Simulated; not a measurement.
## Where N_C puts its levels in the gap of SiC (P6_3mc)

Aim: at which Fermi levels does N_C in SiC (P6_3mc) change its charge? The model is a cell of 108 host atoms with 1 C taken out and 1 N put in.

Calculated with an electronic-structure code; place-levels on r2SCAN runs: charge-transition levels and formation energies with image-charge correction and potential alignment at the atomic sites; PAW set soft_1.

Experimental background.

For SiC, 6H (bulk crystal, literature), “Charge spill-out and work function of few-layer graphene on SiC(0001)” (2018, arxiv:1806.04908) quotes earlier work: band gap (indirect gap, experimental literature value) 3.03 eV [Literature value cited in passing in the theory part; temperature and measurement method …].

## 1. Set-up

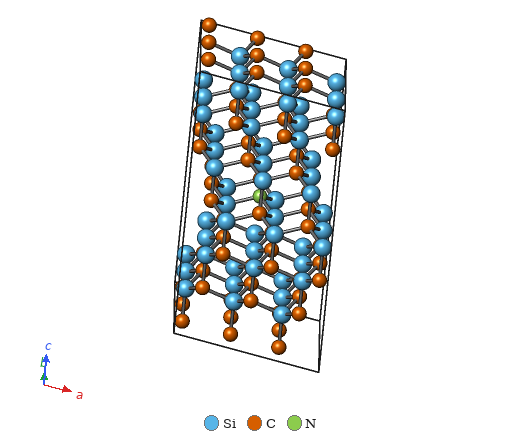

Start, viewed slightly off an axis; silicon blue, carbon orange, nitrogen green. Bonds to atoms that aren't drawn are left out. Some periodic images of atoms are drawn too.

The cell holds 108 atoms: 54 Si, 53 C and 1 N. Cell: a = 9.236 Å, b = 9.236 Å, c = 15.108 Å, α = 90.0°, β = 90.0°, γ = 120.0°. It derives from SiC (space group P6_3mc). Nearest the centre at fractional (0.556, 0.444, 0.542): N59 at 0.00 Å, Si89 at 1.89 Å, Si53 at 1.89 Å, Si101 at 1.89 Å, Si51 at 1.89 Å, C23 at 3.08 Å, C47 at 3.08 Å, C11 at 3.08 Å.

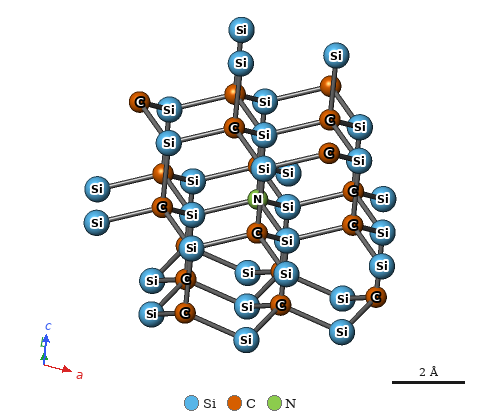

The atoms within 5 Å of the centre.

The host's dielectric constants go in as inputs: (7.09, 7.09, 7.35) for the electrons alone, (10.43, 10.43, 10.95) with the ions, computed on the host (DFPT, PBEsol, on the r2SCAN cell), and a cell off the functional's own equilibrium shifts the ionic part.

The cell's shortest repeat is 9.2 Å.

## 2. The runs of each charge state

Levels follow from differences of total energies between charge states, each relaxed by itself.

Each atom starts 0.05 Å or so off its site in a random direction: a symmetric start keeps its symmetry, and would miss off-centre moves and Jahn–Teller distortions. Forces are taken at one point at (¼, ¼, ¼). The cell holds 1 electron more than the neutral one, with a uniform background that keeps it neutral on the whole.

The sampling was tested on the host first: at the k-points planned (1x1x1 shifted 0.25 0.25 0.25) its energy lies -0.041 eV an atom from the dense-mesh value, a large miss, so this sampling is coarse for the host.

One of the inputs; charge, spin and start change from state to state.

File qm1.relax/input.yaml:

```yaml
crystal:
  lattice:
    - [3.07866498, 0.0, 0.0]
    - [-1.53933249, 2.66620208, 0.0]
    - [0.0, 0.0, 15.1078644]
  atoms:
    - { symbol: Si, position: [0.33333333, 0.66666667, 0.8329854] }
    - { symbol: Si, position: [0.66666667, 0.33333333, 0.3329854] }
    - { symbol: Si, position: [0.66666667, 0.33333333, 0.66650102] }
    - { symbol: Si, position: [0.33333333, 0.66666667, 0.16650102] }
    - { symbol: Si, position: [0.0, 0.0, 0.49972248] }
    - { symbol: Si, position: [0.0, 0.0, 0.99972248] }
    - { symbol: C, position: [0.0, 0.0, 0.87436694] }
    - { symbol: C, position: [0.0, 0.0, 0.37436694] }
    - { symbol: C, position: [0.33333333, 0.66666667, 0.70799668] }
    - { symbol: C, position: [0.66666667, 0.33333333, 0.20799668] }
    - { symbol: C, position: [0.66666667, 0.33333333, 0.54152848] }
    - { symbol: C, position: [0.33333333, 0.66666667, 0.04152848] }
  supercell: [3, 3, 1]
  defects: [{ substitution: { at: 58, symbol: "N" } }]
total_charge: -1
basis:
  ecutwfc: 500
  xc_grid: 2
hamiltonian:
  xc: r2scan
  pseudopotentials: { kind: paw, paw: { folder: soft_1 } }
kpoints:
  mp_grid: { grid: [1, 1, 1], shift: [0.25, 0.25, 0.25] }
scf:
  occupations: { method: fixed }
  max_iter: 60
output:
  forces: true
  charged_corrections:
    epsilon: [7.09, 7.09, 7.35]
    static_epsilon: [10.43, 10.43, 10.95]
relax:
  f_tol: 0.02
  max_steps: 80
  random_displacement: { amplitude: 0.05, seed: 4481 }
checkpoint:
  write: "../qm1.relax.run"
  compress: false
  write_wavefunctions: true
  write_every: 100000
```

Run with:

```bash
$ dft run input.yaml --threads 4 --pin off --max-ram 15073MiB --backend cpu --events-out ev --progress --plain --runs-dir out
```

Defect states can disperse in a cell of this size, so the energy is taken again at a 2×2×2 shifted mesh, on the relaxed structure.

The run of this state that the levels use, under r2SCAN:

File qm1.point/input.yaml:

```yaml
crystal:
  checkpoint: "../qm1.relax.run"
  host: checkpoint
total_charge: -1
basis:
  ecutwfc: 500
  xc_grid: 2
hamiltonian:
  xc: r2scan
  pseudopotentials: { kind: paw, paw: { folder: soft_1 } }
kpoints:
  mp_grid: { grid: [2, 2, 2], shift: [0.5, 0.5, 0.5] }
scf:
  occupations: { method: fermi_dirac, width: 0.01 }
  max_iter: 60
output:
  forces: true
  eigenvalues: true
  charged_corrections:
    epsilon: [7.09, 7.09, 7.35]
    static_epsilon: [10.43, 10.43, 10.95]
    defect_position: [0.555556, 0.444444, 0.541528]
  eigenstates: { localisation: true }
  populations: true
  band_densities: [{ bands: [v1, v1] }, { bands: [c1, c1] }]
  write_density: true
  write_potential: true
  volumetric_format: npy
checkpoint:
  read: "../qm1.relax.run"
  write: "../qm1.point.run"
  compress: false
  write_wavefunctions: false
  write_every: 100000
```

Relaxations under r2SCAN at one point at (¼, ¼, ¼); times on 4 threads of Arm Neoverse V1, shared host:

```
charge  moment (μB)  occupations    outcome  steps  largest displacement against the far atoms (Å)     time
    −1            0        fixed  converged      7                                            0.05  4.7 min
     0            1        fixed  converged      5                                            0.04  7.4 min
    +1            0        fixed  converged      5                                            0.03  3.5 min
    −1            2        fixed  converged      5                                            0.05  8.5 min
```

Single points under r2SCAN at a 2×2×2 shifted mesh; times on 4 threads of Arm Neoverse V1, shared host:

```
charge  moment (μB)  occupations    outcome     time
    −1            0  fermi-dirac  converged  4.4 min
     0            1  fermi-dirac  converged  9.4 min
    +1            0  fermi-dirac  converged  4.2 min
    −1            2  fermi-dirac  converged  9.8 min
```

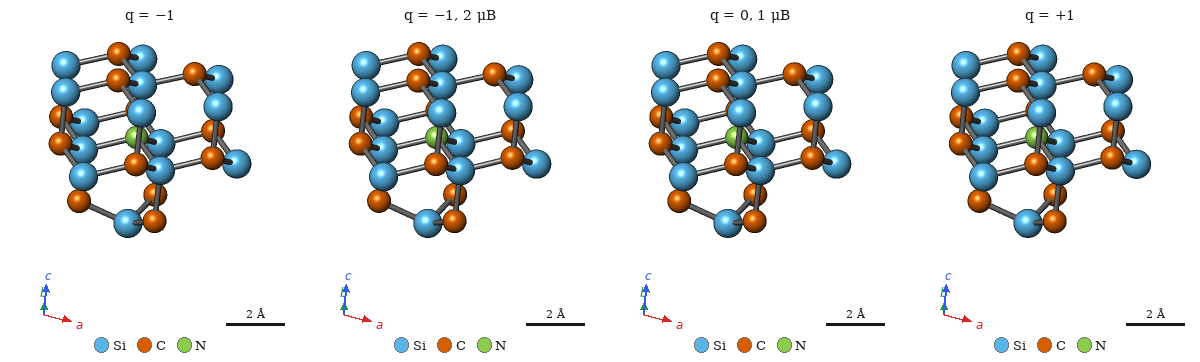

The structures near the centre after relaxation with r2SCAN, by charge.

Distances (Å) from N59 to the nearest atoms after relaxation with r2SCAN:

```
charge  moment (μB)       1.       2.       3.       4.      5.      6.
    −1            0  Si 1.91  Si 1.92  Si 1.92  Si 1.93  C 3.04  C 3.05
    −1            2  Si 1.91  Si 1.91  Si 1.92  Si 1.92  C 3.05  C 3.05
     0            1  Si 1.91  Si 1.92  Si 1.92  Si 1.92  C 3.05  C 3.06
    +1            0  Si 1.91  Si 1.91  Si 1.91  Si 1.91  C 3.06  C 3.06
```

## 3. place-levels, r2SCAN

A charged cell interacts with its images and the background, and its potential has another zero than the host's. place-levels removes the first by a point-charge model, screened by the static dielectric constant since the ions have relaxed around the charge, and the second by comparing potentials at atoms far from the defect.

The host is a run of the defect-free crystal in the same cutoffs, grids and k-points, so that basis and sampling errors cancel in part in the differences. The host is run in a cell of 12 atoms on a matching mesh. Its band edges are searched through the zone by a band path, so the gap is smaller than, or equal to, that on the mesh. Chemical potentials are energies per atom of C (diamond) and N (N2 molecule), run with the same functional and cutoff. Carbon is taken as diamond, which semilocal functionals can put about 0.1 eV an atom over graphite.

File levels.point.yaml:

```yaml
host:
  run: host.point.run
states: [qm1.point.run, q0_M1.point.run, qp1.point.run, qm1_M2.point.run]
geometry_from:
  qm1.point.run: qm1.relax.run
  q0_M1.point.run: q0_M1.relax.run
  qp1.point.run: qp1.relax.run
  qm1_M2.point.run: qm1_M2.relax.run
  host.point.run: host.relax.run
chemical_potentials:
  C:
    energy: -251.553391
    dataset: "<sha256 of the dataset>"
  "N":
    energy: -384.814403
    dataset: "<sha256 of the dataset>"
epsilon: [7.09, 7.09, 7.35]
static_epsilon: [10.43, 10.43, 10.95]
vertical:
  - { from: qm1.point.run, to: qm1.point_neutral.run }
  - { from: qp1.point.run, to: qp1.point_neutral.run }
  - { from: qm1_M2.point.run, to: qm1_M2.point_neutral.run }
```

Run with:

```bash
$ dft place-levels levels.point.yaml -- --threads 4 --pin off --max-ram 15073MiB
```

Numbers of over 12 decimals in the logs are rounded to 6 here.

Output:

```text
[... repeated set-up lines and file paths are left out, and long positions are rounded to six places ...]
(+1/0) 2.411 eV above the valence edge (+2.417 eV without the band-filling correction), in the conduction band; not on the lower envelope
(0/-1) 2.410 eV above the valence edge (+2.716 eV without the band-filling correction), in the conduction band; not on the lower envelope
(+1/-1) 2.410 eV above the valence edge (+2.567 eV without the band-filling correction), in the conduction band: charges between them are lowest nowhere
formation energy of charge +1: -2.150 eV with the Fermi level at the valence edge
formation energy of charge 0: +0.261 eV with the Fermi level at the valence edge
formation energy of charge -1: +2.670 eV with the Fermi level at the valence edge
vertical -1 to 0: no energy, since no alignment is typed
  the change from vertical[0].from (qm1.point.run) to vertical[0].to (qm1.point_neutral.run): by its potential at epsilon [7.09, 7.09, 7.35] it stands at 0.558 0.443 0.572, with an rms radius of about 6.2 Å (3.1 3.1 4.4 Å across the planes of the cell's [...]
vertical +1 to 0: no energy, since no alignment is typed
  the change from vertical[1].from (qp1.point.run) to vertical[1].to (qp1.point_neutral.run): by its potential at epsilon [7.09, 7.09, 7.35] it stands at 0.556 0.445 0.594, with an rms radius of about 5.3 Å (3.0 3.0 3.2 Å across the planes of the cell's [...]
vertical -1 to 0: no energy, since no alignment is typed
  the change from vertical[2].from (qm1_M2.point.run) to vertical[2].to (qm1_M2.point_neutral.run): by its potential at epsilon [7.09, 7.09, 7.35] it stands at 0.537 0.467 0.209, with an rms radius of about 7.2 Å (3.9 3.9 4.6 Å across the planes of the cell's [...]
  edges by r2scan, gap 2.368 eV; the host is sampled to repeats of 18.47 Å
  the defect's cells are sampled to repeats of 18.47 Å, like sampling
  charge +1: -48276.7783 eV with its correction of +0.167 eV, at epsilon [10.43, 10.43, 10.95], aligned at sites: +0.0001 eV, mean over 69 atomic sites at or beyond 4.62 Å from the host's site at [0.5553, 0.4447, 0.5416] by the defect at [0.5556, 0.4444, [...]
  charge 0: +0.000 eV for its dipole among its images, -0.001 omitted
  charge -1: -48252.7767 eV with its correction of +0.066 eV, at epsilon [10.43, 10.43, 10.95], aligned at sites: +0.1007 eV, mean over 69 atomic sites at or beyond 4.62 Å from the host's site at [0.5553, 0.4447, 0.5416] by the defect at [0.5556, 0.4444, [...]
  states[0] (qm1.point.run): levels filled in part (TS 0.002 eV): its energy is of no whole electron's
  charge -1: states[3] (qm1_M2.point.run) stands 0.059 eV higher, with a moment of 2.00 μB against 0.00
  of states[2] (qp1.point.run): how wide its charge is, is not read beside other atoms or cores, and a band state would take no correction. [...]
  of states[1] (q0_M1.point.run): a band-filling correction moves a carrier to the host's band edge, which changes its energy by -0.007 eV; [...]
  of states[0] (qm1.point.run): it parts from the run at its places by a charge that spreads by about 3.1 Å along one vector (1.4 Å or more is wide), by its potential at epsilon [7.09, 7.09, 7.35], taken for that of held ions (one typed too small widens it), [...]
  of states[3] (qm1_M2.point.run): it parts from the run at its places by a charge that spreads by about 3.9 Å along one vector (1.4 Å or more is wide), by its potential at epsilon [7.09, 7.09, 7.35], taken for that of held ions (one typed too small widens [...]
  vertical[0].from (qm1.point.run): levels filled in part (TS 0.002 eV): its energy is of no whole electron's
  of vertical[0].from (qm1.point.run): its sublattices stand up to 0.0203 Å off the host's, which by the two runs' forces adds about +0.03 eV to its energy against the host's, and moves the band edges: relax the crystal first, and build the cells on it; [...]
  of vertical[0].to (qm1.point_neutral.run): stability_check_not_made
  of vertical[1].from (qp1.point.run): it parts from the run at its places by a charge that spreads by about 3 Å along one vector (1.4 Å or more is wide), by its potential at epsilon [7.09, 7.09, 7.35], taken for that of held ions (one typed too small widens [...]
  vertical[1].to (qp1.point_neutral.run): levels filled in part (TS 0.004 eV): its energy is of no whole electron's
  of vertical[1].to (qp1.point_neutral.run): its moments are held at its close (magnetization.spin_locking), by a field of 0.055 eV a Bohr magneton, and its energy and levels are of the state that this holds: a run that lets them go can end lower; [...]
  of vertical[2].from (qm1_M2.point.run): its sublattices stand up to 0.0195 Å off the host's, which by the two runs' forces adds about +0.03 eV to its energy against the host's, and moves the band edges: relax the crystal first, and build the cells on it; [...]
  of vertical[2].to (qm1_M2.point_neutral.run): its moments are held at its close (magnetization.spin_locking), by a field of 0.046 eV a Bohr magneton, and its energy and levels are of the state that this holds: a run that lets them go can end lower; [...]
```

The job ended after 0.63 s (4 threads of Arm Neoverse V1, shared host).

[end of part 1 of 2]

[Logs are printed without paths, hosts, clocks, repeated set-up lines and the standing remarks that a program may print on its own settings, such as how far it seeks lower states.]

[Hosts, paths, dates, database ids (printed as entryN), source tags and the programs' standing remarks are cut or masked in the printed files.]

[Where a table of states has a column of steps, it counts the stored structures, which are thinned; the runs took as many ionic steps or more.]

[A defect's name tells the site on which it was built; relaxed atoms can leave that site.]

[For some hosts the program warned that the k-mesh of the response run may be too coarse for force constants and the static dielectric constant; such warnings are not shown here.]
